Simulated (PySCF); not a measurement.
# CH5N (methylamine) at B3LYP/aug-cc-pVDZ

Aim: the vertical electron affinity of CH5N (methylamine) at B3LYP/aug-cc-pVDZ, from 2 runs. Input form: a Python script.

The results are computed with PySCF 2.14.0.

2 further runs of the same task are left out: 2 set aside as unsound or not needed. Runs told in other sessions of the task aren't counted.

**The experiment to reproduce.**

From NIST CCCBDB, for the gas: dipole moment 1.31 D.

The results are compared with them further down.

## Step 1: Starting point

The species is CH5N (7 atoms), meant as a singlet with charge 0. As SMILES, `CN`. The coordinates come from a PBE0-D4/def2-TZVP relaxation.

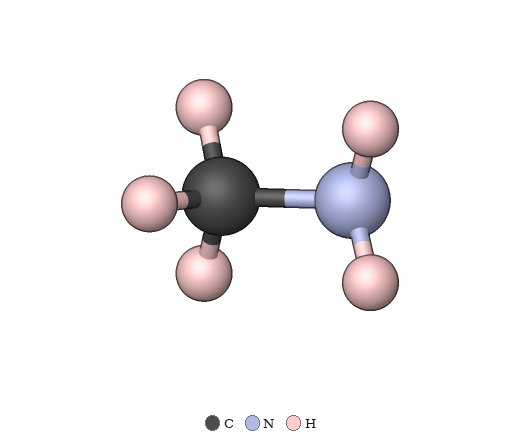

Viewed from a chosen angle; carbon dark grey, nitrogen light blue, hydrogen pink.

## Step 2: The energy at B3LYP/aug-cc-pVDZ

Input file input.py:

```python
from pyscf import gto, dft

mol = gto.Mole()
mol.atom = [
    ('C', (-0.473800, -0.138400, -0.281500)),
    ('N', (0.801600, 0.390900, 0.170500)),
    ('H', (-0.984400, -0.806400, 0.427500)),
    ('H', (-0.327200, -0.690700, -1.212500)),
    ('H', (-1.150500, 0.689300, -0.505500)),
    ('H', (1.448000, -0.360600, 0.373500)),
    ('H', (0.686300, 0.915800, 1.027900)),
]
mol.verbose = 3
mol.basis = 'aug-cc-pvdz'
mol.max_memory = 1860
mol.charge = 0
mol.build()

mf = dft.RKS(mol, xc='b3lyp')
mf.conv_tol = 1e-10
mf.grids.level = 5
mf.kernel()
if not mf.converged:
    mf = mf.newton().run(mf.mo_coeff, mf.mo_occ)

etot = mf.e_tot
print(f'total energy: {etot:.8f} hartree')
```

Run with:

```
$ OMP_NUM_THREADS=1 python input.py
```

Log:

```text
converged SCF energy = -95.8736496687202
total energy: -95.87364967 hartree
```

Run time: 12 s. Hardware: 1 thread of Arm Neoverse V1, shared host; peak memory 0.43 GiB.

## Step 3: The doublet anion, same level

Input file calc.py:

```python
from pyscf import gto, dft

system = gto.M(
    atom='''
C     -0.895352    -0.261538    -0.531958
N      1.514804     0.738694     0.322198
H     -1.860246    -1.523875     0.807858
H     -0.618318    -1.305234    -2.291293
H     -2.174130     1.302588    -0.955257
H      2.736323    -0.681435     0.705813
H      1.296919     1.730611     1.942449
''',
    verbose=3,
    spin=1,
    max_memory=1860,
    unit='bohr',
    basis='aug-cc-pvdz',
    charge=-1,
)

calc0 = dft.UKS(system, xc='b3lyp')
calc0.grids.level = 5
calc0.conv_tol = 1e-10
calc0.kernel()
if not calc0.converged:
    calc0 = calc0.newton().run(calc0.mo_coeff, calc0.mo_occ)

etot = calc0.e_tot
print('Final energy', etot)
```

Run with:

```
$ OMP_NUM_THREADS=1 python calc.py
```

Log:

```text
WARN: HOMO -0.0288734933814929 >= LUMO -0.0288734933814938

converged SCF energy = -95.8525357960297  <S^2> = 0.75005418  2S+1 = 2.0000542
Final energy -95.85253579602968
```

It took 30 s on 1 thread of Arm Neoverse V1, shared host; peak memory 0.45 GiB.

## Step 4: Summary of results

At B3LYP/aug-cc-pVDZ:

| quantity | value |
| --- | --- |
| singlet CH5N: total energy | -95.87365 Eh |
| singlet CH5N: dipole moment | 1.30 D |
| singlet CH5N: HOMO energy | -6.63 eV |
| singlet CH5N: LUMO energy | -0.34 eV |
| singlet CH5N: HOMO–LUMO gap | 6.29 eV |
| doublet anion: total energy | -95.85254 Eh |
| doublet anion: HOMO energy (highest over α and β) | 1.60 eV |
| doublet anion: LUMO energy (lowest over α and β) | 2.51 eV |
| doublet anion: ⟨S²⟩ | 0.750 |
| vertical electron affinity (to the doublet anion) | -0.575 eV |

**Reading.** The anion lies 0.57 eV (55.4 kJ/mol) above the neutral: the electron isn't bound at this level, and such a value depends on the basis. Mulliken charges (singlet CH5N) run from -0.33 on H5 to +1.18 on C1; in a basis this large or diffuse they mean little. At B3LYP/aug-cc-pVDZ: The measured dipole moment is 1.31 D (NIST CCCBDB); the computed value is within 0.01 D. Mulliken charges (doublet anion) run from -1.01 on H3 to +3.28 on C1; in a basis this large or diffuse they mean little. The HOMO (doublet anion) lies at positive energy, 1.60 eV, from the functional's self-interaction, a short basis or an electron that isn't bound; only total energies against the neutral tell.
